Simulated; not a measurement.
**Al$_{2}$Cu$_{6}$Cl: 5 runs along one coordinate**

System: Al$_{2}$Cu$_{6}$Cl (slab, 9 atoms in the cell).
Method: DFT PBE+D3(BJ), scalar-relativistic, plane waves, PAW, PAW set soft_1, no spin polarisation.

The 5 runs differ only in the geometry, by a shift of atoms along one path in a fixed cell. The shift s is measured from run 3: Cl9 moves along the Cartesian direction (0.71, 0.71, 0.00). The structure derives from a Materials Project entry.

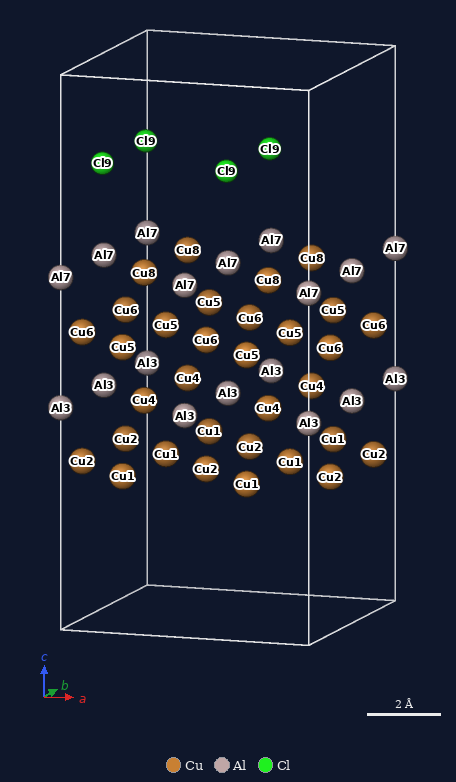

Figure 1. The structure of run 3 (ball-and-stick view of the 2 × 2 repeat of the cell, with the vacuum cut short, seen slightly off an axis; atoms are numbered from 1 in the order of the input).

## Input of run 3
```yaml
crystal:
  lattice:
    - [3.6239330639, 0.0, 0.0]
    - [0.0, 3.6239330639, 0.0]
    - [0.0, 0.0, 22.8658970309]
  atoms:
    - { symbol: Cu, position: [0.5, 0.0, 0.1749330015] }
    - { symbol: Cu, position: [0.0, 0.5, 0.1749330015] }
    - { symbol: Al, position: [0.0, 0.0, 0.2541761875] }
    - { symbol: Cu, position: [0.5, 0.5, 0.2541761875] }
    - { symbol: Cu, position: [0.5, 0.0, 0.3332094756] }
    - { symbol: Cu, position: [0.0, 0.5, 0.3332094756] }
    - { symbol: Al, position: [0.0, 0.0, 0.4139744449] }
    - { symbol: Cu, position: [0.5, 0.5, 0.4111126115] }
    - { symbol: Cl, position: [0.25, 0.25, 0.5495475211] }
basis:
  ecutwfc: 420
kpoints:
  mp_grid: { grid: [7, 7, 1] }
hamiltonian:
  xc: pbe
  pseudopotentials: { kind: paw, paw: { folder: soft_1 } }
  dispersion: d3bj
scf:
  occupations: { method: gaussian, width: 0.1 }
output:
  forces: true
  eigenvalues: true
efield:
  axis: 3
  dipole_correction: true
  ramp_width: 0.04
```

Command:
```bash
dft run input.yaml --threads 1 --pin off --max-ram 3072MiB --backend cpu --events-out ev --progress --plain --runs-dir out
```

Run 2 differs from it as follows:
```diff
-    - { symbol: Cl, position: [0.25, 0.25, 0.5495475211] }
+    - { symbol: Cl, position: [0.125, 0.125, 0.5495475211] }
```

## Results, with one run withheld

```csv
run,shift s of Cl9 (Å),"free energy per atom, from the lowest run given (meV)",force along the path (eV/Å)
1,−1.2813,0.00,0.000
2,−0.6406,?,?
3,0.0000,17.73,−0.128
4,0.6406,22.43,−0.012
5,1.2813,22.21,0.000
```

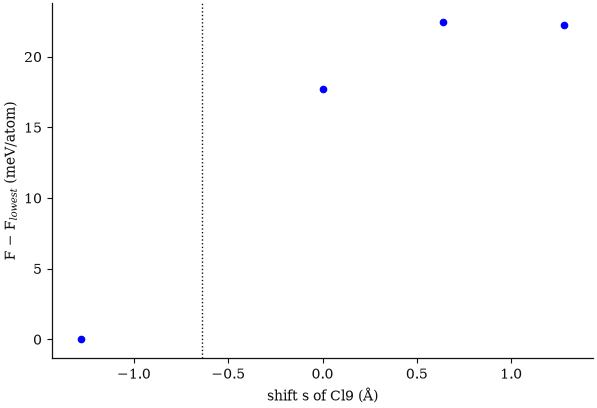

Figure 2. Free energy per atom of the runs given; the dotted line marks run 2.

Fit the runs given and predict run 2.

A quadratic polynomial in the coordinate, fitted to the 4 runs given, misses them by at most 0.47 meV per atom. With x = s − 0.1601, it reads F = 19.375 + 7.4091 x − 4.2135 x² (meV per atom). At run 2 it gives 10.74 meV per atom, and the run itself gives 6.40. The slope of the fit gives a force −dF/ds of −0.127 eV/Å along the path (summed over the atoms that move), and the printed forces give −0.158 eV/Å. The fit has no minimum inside this range. So low a polynomial doesn't follow these energies more closely.

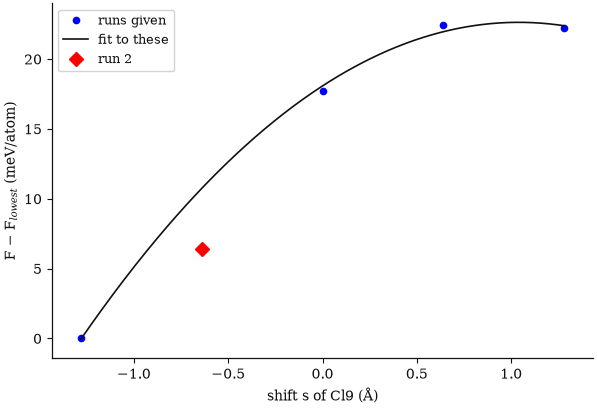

Figure 3. The fit and the withheld run.

## Output, shortened to warnings, some set-up lines, iterations and results (run 2)
```
Basis set: ecut = 420 eV, 5821 PW (Γ), exchange–correlation on 50×50×320 points (8 copies of the dense FFT grid, shifted against one another)
Symmetry: 2 space group operations
k-points: 16 of 49 (time reversal used)
Initial density: superposition of atomic densities (neutral atoms: chi_scale 0, normalization atom)
[...]
SCF iter   1: F=—  HF=-41917.306208 eV  |F-HF|=—  |Δ(HF+E_count)|=         —  Δρ=1.70e-1  dr2=7.75e1  ethr=3.10e-3  p=-0.000 e·Å  D=-1.57e-5 V/Å  ΔV_dip=0.00 eV  …
SCF iter   2: F=—  HF=-41939.315064 eV  |F-HF|=—  |Δ(HF+E_count)|=    2.20e1  Δρ=2.34e-1  dr2=4.82e2  ethr=3.10e-3  p=-0.664 e·Å  D=-4.00e-1 V/Å  ΔV_dip=9.16 eV  …
SCF iter   3: F=—  HF=-41909.117801 eV  |F-HF|=—  |Δ(HF+E_count)|=    3.02e1  Δρ=2.49e-2  dr2=1.05e1  ethr=3.10e-3  p=-0.038 e·Å  D=-2.29e-2 V/Å  ΔV_dip=0.52 eV  …
SCF iter   4: F=—  HF=-41908.417873 eV  |F-HF|=—  |Δ(HF+E_count)|=   7.00e-1  Δρ=3.79e-2  dr2=9.65e0  ethr=3.10e-3  p=-0.161 e·Å  D=-9.69e-2 V/Å  ΔV_dip=2.22 eV  …
SCF iter   5: F=—  HF=-41907.751564 eV  |F-HF|=—  |Δ(HF+E_count)|=   6.66e-1  Δρ=1.26e-2  dr2=3.73e0  ethr=3.10e-3  p=-0.197 e·Å  D=-1.19e-1 V/Å  ΔV_dip=2.72 eV  …
[... 9 lines ...]
SCF iter  15: F=—  HF=-41907.686144 eV  |F-HF|=—  |Δ(HF+E_count)|=   1.83e-4  Δρ=1.05e-4  dr2=2.17e-5  ethr=1.40e-8  p=-0.244 e·Å  D=-1.47e-1 V/Å  ΔV_dip=3.37 eV  …
SCF iter  16: F=—  HF=-41907.686140 eV  |F-HF|=—  |Δ(HF+E_count)|=   3.70e-6  Δρ=3.01e-5  dr2=1.72e-6  ethr=1.40e-8  p=-0.244 e·Å  D=-1.47e-1 V/Å  ΔV_dip=3.37 eV  …
SCF iter  17: F=—  HF=-41907.686140 eV  |F-HF|=—  |Δ(HF+E_count)|=   3.90e-7  Δρ=7.01e-6  dr2=1.17e-7  ethr=1.36e-9  p=-0.244 e·Å  D=-1.47e-1 V/Å  ΔV_dip=3.37 eV  …
SCF iter  18: F=-41907.686140 eV  HF=-41907.686140 eV  |F-HF|=9.41e-9  |Δ(HF+E_count)|=   7.45e-8  Δρ=4.16e-6  dr2=4.29e-8  ethr=7.87e-11  p=-0.244 e·Å  D=-1.47e-1 V/Å  …
SCF 1 converged in 18 iterations: F = -41907.686140 eV  dr2 = 4.29e-8
SCF converged after 18 iterations
Free energy (F): -41907.686140 eV
Harris-Foulkes:  -41907.686140 eV  (|F-HF|=9.41e-9)
Internal energy: -41907.648449 eV  (E = F + TS)
E sigma→0 (E₀):  -41907.667294 eV
Entropy (-TS):   -0.037691 eV (-4.188 meV/atom)
Fermi energy:    1.202726 eV
Dipole field:    D = -0.147276 V/Å  (p = -0.244410 e·Å, saw-weighted, corrected)
Work function:   Φ+ = 7.9872 eV   Φ− = 4.6196 eV
Levels:          The Fermi level and band energies are counted from a zero that moves with the ramp; work functions are not
--- Per-component energies (eV) ---
  E_band       = -3991.251633
  E_kinetic    = 1765.910377
  E_local      = -208035.370466  (includes V_loc(G=0)·N_el)
  E_nonlocal   = 5390.289588
  E_hartree    = 101040.635687
  E_xc         = -593.431796
  E_vxc        = -704.611302  (∫ρ·V_xc dr)
  E_paw        = -12489.075102  (= ΣΔE_a)
  E_vpaw       = -4461.222473  (= ΣTr[D̂ρ^β])
  E_aug_tail   = 0.006006  (compensation charges beyond the density's cutoff)
  E_efield     = 0.017998  (sawtooth field / dipole correction)
  E_vefield    = -27.589476  (∫n·V_field dr)
  E_ewald      = 71016.633420
  E_disp       = -3.264162  (pairwise vdW)
  E_smearing   = -0.037691  (= −TS)
  E_closure    = 0.000000  (closes the sum)
  Σ components = -41907.686140   (vs F -41907.686140, Δ=0.00e0)
--- Forces (eV/Å), atoms counted from 1 ---
  atom   1  Cu    -0.00218933     0.00379321     0.16074004
  atom   2  Cu     0.00379321    -0.00218933     0.16074004
  atom   3  Al     0.00000429     0.00000429    -0.33801541
  atom   4  Cu     0.00927278     0.00927278    -0.06094061
  atom   5  Cu    -0.03006963     0.01808023     0.12791247
  atom   6  Cu     0.01808023    -0.03006963     0.12791247
  atom   7  Al     0.11582133     0.11582133     1.29083657
  atom   8  Cu    -0.00305843    -0.00305843     0.07404684
  atom   9  Cl    -0.11165489    -0.11165489    -1.54322953
  max |Σ_I F_I| component: 2.87e-6 eV/Å
```

Notes: The run has no spin polarisation, so a magnetic state may lie lower.

Timing: 5 timed runs behind this (PBE+D3(BJ) single point; inputs of 9 atoms) took 23 to 39 s of wall time each (median 36 s), on one thread of Intel Xeon Platinum 8488C (Sapphire Rapids). The hosts were shared, so the times are rough. The program was a development build.
